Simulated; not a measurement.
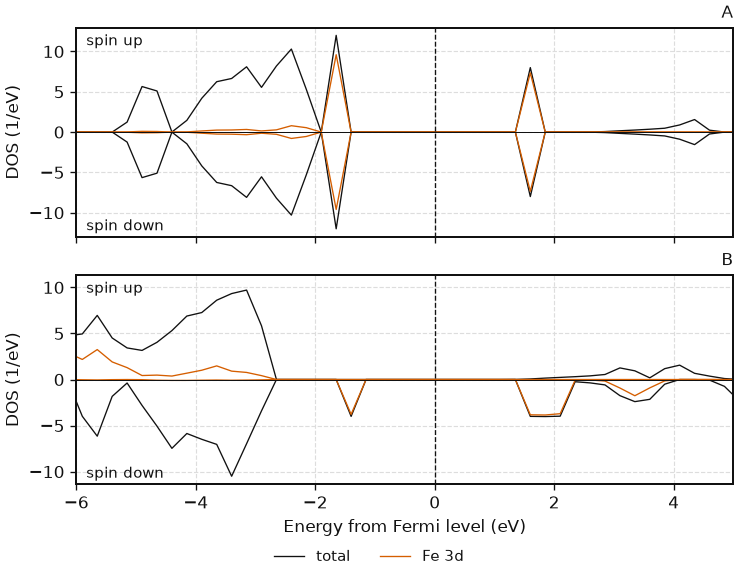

Spin-resolved densities of states of FeSnF₆, space group R-3, 8 atoms in the cell, a database entry, rescaled, in two magnetic states on the same cell (spin down negative; each from its own Fermi level; a run without spin polarisation is drawn as two equal halves). Level of theory: DFT with r2SCAN, PAW plane waves, Ueff = 1.78 eV on Fe d, spin-polarised, 4×4×4 k mesh, 500 eV cutoff, cold smearing of 0.069 eV.

Q: Which panel is which state: non-magnetic and ferromagnetic?

A: A is non-magnetic (gap 3.10 eV); B is ferromagnetic (net moment 4.0 μB, local moments 4.0 μB in all, gap 2.47 eV). Unequal spin channels mark a net moment; equal ones mean that moments cancel or are absent.

Q: Which of these states is lowest in energy?

A: The ferromagnetic one; the non-magnetic state lies 408 meV an atom higher. Other orders weren't compared here.

Timing: of two timed runs behind this (inputs of 8 atoms), the shorter needed 67 s of wall time and the longer 3.1 min, on one thread (processor not recorded). The program was a development build.
